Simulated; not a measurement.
# GaN (F-43m): C_N, q = +1, part 2 of 2

Aim: the structure, spin and electronic states of C_N in GaN (F-43m) with charge +1. The model is a cell of 54 host atoms with 1 N taken out and 1 C put in.

Plane-wave PAW DFT, r2SCAN; relaxation and single points of a defect supercell at fixed charge in a uniform background.

So far: The starting structure; Relaxation, r2SCAN.

## Step 2: Relaxation, r2SCAN (continued)

Level of this step: plane-wave PAW DFT, r2SCAN; relaxation of all atoms of a defect supercell at fixed charge in a uniform background; PAW set soft_1.

Step by step:

| step | energy less that of the first step (eV) | largest force component (eV/Å) |
| --- | --- | --- |
| 1 | 0.0000 | 1.5922 |
| 2 | -0.9171 | 0.9358 |
| 3 | -0.9850 | 2.0448 |
| 4 | -1.2346 | 0.1890 |
| 5 | -1.2344 | 0.2893 |
| 6 | -1.2426 | 0.0232 |
| 7 | -1.2428 | 0.0113 |

Relaxation step 5 was tried and not accepted.

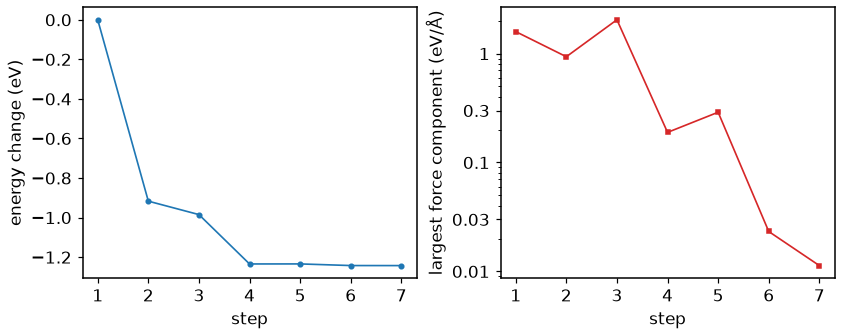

Energy and largest force along the relaxation.

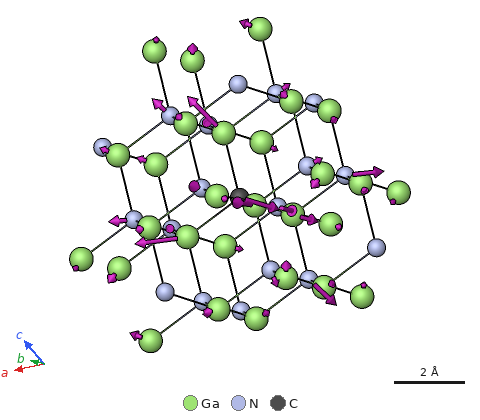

Displacements in the relaxation from the typed sites near the centre, exaggerated, the mean shift taken out; the longest in the cell stands for 0.03 Å.

The atoms that moved most (Å, from the sites as typed, ahead of the random displacement, the mean shift of all atoms taken out):

| atom | dx | dy | dz | length |
| --- | --- | --- | --- | --- |
| Ga45 | 0.003 | 0.024 | 0.023 | 0.034 |
| Ga29 | 0.022 | 0.024 | 0.002 | 0.033 |
| Ga33 | 0.022 | 0.002 | 0.024 | 0.032 |
| C28 | -0.017 | -0.019 | -0.018 | 0.031 |
| N10 | -0.003 | -0.018 | -0.018 | 0.025 |
| N26 | -0.017 | -0.017 | -0.003 | 0.025 |
| N22 | -0.017 | -0.004 | -0.017 | 0.025 |
| Ga27 | -0.009 | -0.010 | -0.010 | 0.017 |

The largest force component ends at 0.0113 eV/Å, within the tolerance of 0.02 eV/Å. The energy fell by 1.24 eV, counted from the randomly displaced start.

Neighbours of C28 at the end:

| atom | distance (Å) |
| --- | --- |
| Ga27 | 1.933 |
| Ga33 | 1.983 |
| Ga29 | 1.984 |
| Ga45 | 1.985 |
| N10 | 3.180 |
| N26 | 3.180 |
| N22 | 3.180 |
| N16 | 3.186 |
| N12 | 3.186 |
| N44 | 3.187 |
| N32 | 3.188 |
| N40 | 3.188 |
| N24 | 3.189 |
| N34 | 3.220 |
| N30 | 3.220 |
| N46 | 3.221 |

## Step 3: Levels and charges at this geometry

This run also reports how far each state near the gap is spread.

The input, qp1.point/input.yaml:

```yaml
crystal:
  checkpoint: "../qp1.relax_smeared.run"
  host: checkpoint
total_charge: 1
basis:
  ecutwfc: 500
  xc_grid: 2
hamiltonian:
  xc: r2scan
  pseudopotentials: { kind: paw, paw: { folder: soft_1 } }
kpoints:
  mp_grid: { grid: [2, 2, 2], shift: [0.5, 0.5, 0.5] }
scf:
  occupations: { method: fermi_dirac, width: 0.01 }
  max_iter: 60
output:
  forces: true
  eigenvalues: true
  charged_corrections:
    epsilon: 6.0
    static_epsilon: 10.56
    defect_position: [0.416667, 0.416667, 0.416667]
  eigenstates: { localisation: true }
  populations: true
  band_densities: [{ bands: [v1, v1] }, { bands: [c1, c1] }]
  write_density: true
  write_potential: true
  volumetric_format: npy
checkpoint:
  read: "../qp1.relax_smeared.run"
  write: "../qp1.point.run"
  compress: false
  write_wavefunctions: false
  write_every: 100000
```

Started as:

```bash
> dft run input.yaml --threads 4 --pin off --max-ram 15073MiB --backend cpu --events-out ev --progress --plain --runs-dir out
```

Numbers of over 12 decimals in the logs are rounded to 6 here.

What it wrote:

```text
[...]
crystal.checkpoint: the structure is that of <dir>, a `relax` run, at its step 7: its result, under r2scan at a charge of 1 e; 54 atoms read, 0 with a starting moment; crystal.structure_sha256 for this input is
[...]
Crystal: 54 atoms, lattice volume = 614.353 Å³
Basis set: ecut = 500 eV, 15593 PW (Γ), exchange–correlation on 144×144×144 points (8 copies of the dense FFT grid, shifted against one another)
Bands: 296, of which v1, the nominal top of the filled ones, is band 242 counted from 1 (241 counted from 0)
Symmetry: 1 space group operations
[...]
k-points: 4 of 8 (time reversal used)
[...]
Stability of the state it starts from, as read at its close in the unpolarized treatment: not read negative (Ritz values of 1 − χ₀K, real part plus size of imaginary part, from 1.0 to 1.3, by its mixing steps under no symmetry)
[...]
SCF iter   1: F=—  HF=-112634.666435 eV  |F-HF|=—  |Δ(HF+E_count)|=         —  Δρ=8.91e-7  dr2=6.02e-9  dr2_τ=5.82e-10  ethr=3.94e-12  ⟨swp⟩=3.2  Hψ=2928  notcnv=0
[...]
SCF iter   2: F=-112634.666435 eV  HF=-112634.666435 eV  |F-HF|=2.71e-9  |Δ(HF+E_count)|=   1.69e-9  Δρ=7.76e-7  dr2=4.84e-9  dr2_τ=4.93e-10  ethr=1.24e-12  ⟨swp⟩=6.0  Hψ=5283  notcnv=0
SCF 1 converged in 2 iterations: F = -112634.666435 eV  dr2 = 4.84e-9
[...]
SCF converged after 2 iterations
Free energy (F): -112634.666435 eV
[...]
Internal energy: -112634.656896 eV  (E = F + TS)
E sigma→0 (E₀):  -112634.661665 eV
Entropy (-TS):   -0.009539 eV (-0.177 meV/atom)
Fermi energy:    9.406374 eV
[...]
--- Forces (eV/Å), atoms counted from 1 ---
  atom   1  Ga     0.00009374     0.00067366    -0.00031795
  atom   2  N     -0.00052796    -0.00043457    -0.00038543
  [... 9 atoms left out ...]
  atom  12  N      0.00007295     0.00175364    -0.00171549
  [... 3 atoms left out ...]
  atom  16  N     -0.00076077    -0.00098537     0.00088527
  [... 7 atoms left out ...]
  atom  24  N     -0.00367498     0.00011629    -0.00211913
  [... 2 atoms left out ...]
  atom  27  Ga     0.00244324     0.00460652     0.00847216
  atom  28  C     -0.00981589     0.00197533    -0.00526976
  atom  29  Ga     0.01073232    -0.00397555     0.00770725
  [... 2 atoms left out ...]
  atom  32  N     -0.00302558    -0.00004531    -0.00331161
  atom  33  Ga     0.01130724     0.00425706     0.00166165
  [... 6 atoms left out ...]
  atom  40  N     -0.00004013     0.00108822    -0.00074889
  [... 4 atoms left out ...]
  atom  45  Ga     0.00084547    -0.00441600    -0.00122440
  [... 9 atoms left out ...]
  max |Σ_I F_I| component: 4.76e-3 eV/Å
--- Charged-cell corrections in eV (Makov–Payne, q = +1.000 e, ε = 6.000 of the electrons, 10.560 with the ions) ---
[...]
E_corr1          = +0.407697  (monopole, q²α_M/2εL)
  F Makov-Payne    = n/a  (the rows are of the electrons' constant alone; dft place-levels tells what screens the charge)
[...]
--- Band table (eV) ---
[...]
[... further k-points left out ...]
--- Löwdin populations: 54 sites ---
  site symbol       q [e]
     0     Ga     12.1478
     1      N      5.7871
  [... 9 atoms left out ...]
    11      N      5.7615
  [... 3 atoms left out ...]
    15      N      5.7618
  [... 7 atoms left out ...]
    23      N      5.7624
  [... 2 atoms left out ...]
    26     Ga     12.2123
    27      C      4.7410
    28     Ga     12.1996
  [... 2 atoms left out ...]
    31      N      5.7624
    32     Ga     12.1997
  [... 6 atoms left out ...]
    39      N      5.7618
  [... 4 atoms left out ...]
    44     Ga     12.1995
  [... 9 atoms left out ...]
  spilling = 0.001587 (of n_electrons = 484.000000)
--- Band densities, each state counted as filled ---
  window                                       electrons  max residual (eV)  cut levels
  bands: [v1, v1]                               2.000000             1.8e-5           0
  bands: [c1, c1]                               2.000000             2.0e-5           0
```

It took 54 s on 4 threads of Arm Neoverse V1, shared host; peak memory 4.3 GiB.

From eigenstates.tsv, first k-point; energies on the run's zero. The participation number counts the atoms that a state is spread over, of 54; bands count from 0.

| spin | band | energy (eV) | occupation | participation | largest share on | share |
| --- | --- | --- | --- | --- | --- | --- |
| both | 235 | 8.607 | 2.00 | 33.0 | N16 | 0.04 |
| both | 236 | 8.758 | 2.00 | 30.5 | N18 | 0.05 |
| both | 237 | 8.758 | 2.00 | 30.5 | N50 | 0.06 |
| both | 238 | 9.026 | 2.00 | 8.4 | C28 | 0.29 |
| both | 239 | 9.072 | 2.00 | 25.8 | C28 | 0.10 |
| both | 240 | 9.073 | 2.00 | 25.8 | C28 | 0.10 |
| both | 241 | 9.545 | 0.00 | 14.7 | C28 | 0.20 |
| both | 242 | 9.547 | 0.00 | 14.5 | C28 | 0.20 |
| both | 243 | 12.354 | 0.00 | 52.9 | N2 | 0.02 |
| both | 244 | 14.075 | 0.00 | 53.2 | N2 | 0.03 |
| both | 245 | 14.097 | 0.00 | 50.7 | Ga19 | 0.03 |

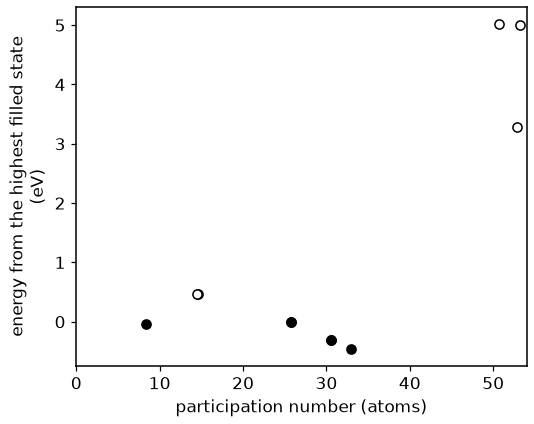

States next to the filling edge at the first k-point: energy against spread. Filled marks are occupied, open marks empty.

Valence electrons by atom (Löwdin), nearest atoms first, with the excess over far atoms of the same element, which can also hold differences between inequivalent host sites (the log counts sites from 0):

| atom | distance from the centre (Å) | electrons | excess |
| --- | --- | --- | --- |
| C28 | 0.03 | 4.741 | - |
| Ga27 | 1.96 | 12.212 | 0.063 |
| Ga29 | 1.97 | 12.200 | 0.050 |
| Ga33 | 1.97 | 12.200 | 0.050 |
| Ga45 | 1.98 | 12.200 | 0.050 |
| N12 | 3.18 | 5.762 | -0.027 |
| N16 | 3.18 | 5.762 | -0.027 |
| N24 | 3.19 | 5.762 | -0.026 |

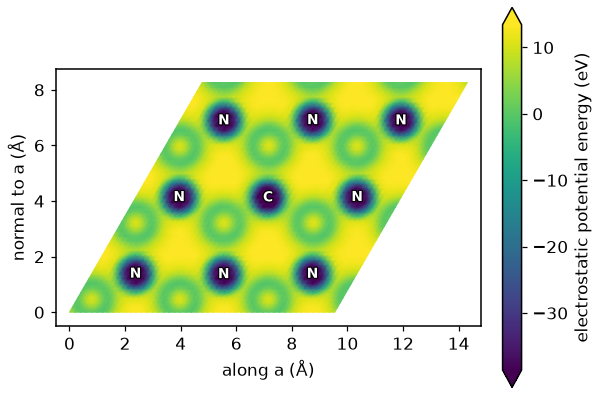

Electrostatic potential energy in the ac plane at fractional y = 0.417, through the centre, with atoms of N and C within 0.45 Å of it. With pseudopotentials it is smooth inside the atoms' cores, unlike the true potential.

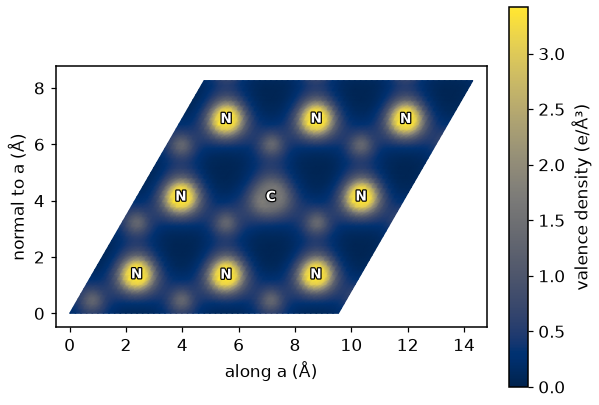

Valence density in the ac plane at fractional y = 0.417, through the centre, with atoms of N and C within 0.45 Å of it. It is the smooth field of the valence electrons, not physical close to the nuclei.

From the caveats of place-levels on the r2SCAN run of this state at a 2×2×2 shifted mesh, each cut to its opening words:

- charge +1: it parts from the run at its places by a charge that spreads by about 1.9 Å along one vector (1.3 Å or more is wide), by the spins about the atoms, where the [...]
- charge +1: its alignment with the host at atomic sites is doubtful: the mean over the far sites moves by -0.0520 eV from their farther parts to their nearer, more than [...]

## Step 4: Outcome

| Property | Result |
| --- | --- |
| charge | +1 |
| total moment | none, the run has no spin polarisation |
| energy over the lowest state of this charge, uncorrected | 0.04 eV |
| energy gained in the first finished relaxation of this state as set up | 1.24 eV, from the randomly displaced start |
| largest displacement from the ideal sites | 0.03 Å |
| neighbours of C28 | Ga 1.93, Ga 1.98, Ga 1.98, Ga 1.99, N 3.18, N 3.18, N 3.18, N 3.19, N 3.19, N 3.19, N 3.19, N 3.19, N 3.19, N 3.22 Å |
| move of C28 off its site | 0.03 Å |
| states at the filling edge | filled in part |

What this shows: At charge +1 the cell relaxes by 1.24 eV from its start (a figure that depends in part on that start) in its first finished relaxation; after the last one (r2SCAN) atoms stand up to 0.03 Å from the ideal sites. place-levels (r2SCAN) holds charge +1 at 2 μB (lowest) and 0 μB (0.01 eV over the lowest), and puts (+1/0) at -0.08 eV (with band filling) above the valence top, with a gap of 2.17 eV. Another run of this charge, with another spin or start, lies 0.04 eV lower under r2SCAN at a 2×2×2 shifted mesh, a margin that sampling or further relaxation can turn. The energy fell by 1.243 eV from the randomly displaced start; against the sites as typed, Ga45 ends farthest off, by 0.03 Å, once the mean shift is taken out. Under r2SCAN at a 2×2×2 shifted mesh, some levels at the filling edge are filled in part, under a smearing of 0.01 eV. Fixed occupations did not converge here, and a width of 0.01 eV did. Keep in mind: r2SCAN makes the gap too small and tends to spread out bound carriers.

[Logs are printed without paths, hosts, clocks, repeated set-up lines and the standing remarks that a program may print on its own settings, such as how far it seeks lower states.]

[Hosts, paths, dates, database ids (printed as entryN), source tags and the programs' standing remarks are cut or masked in the printed files.]

[A defect's name tells the site on which it was built; relaxed atoms can leave that site.]

[For some hosts the program warned that the k-mesh of the response run may be too coarse for force constants and the static dielectric constant; such warnings are not shown here.]
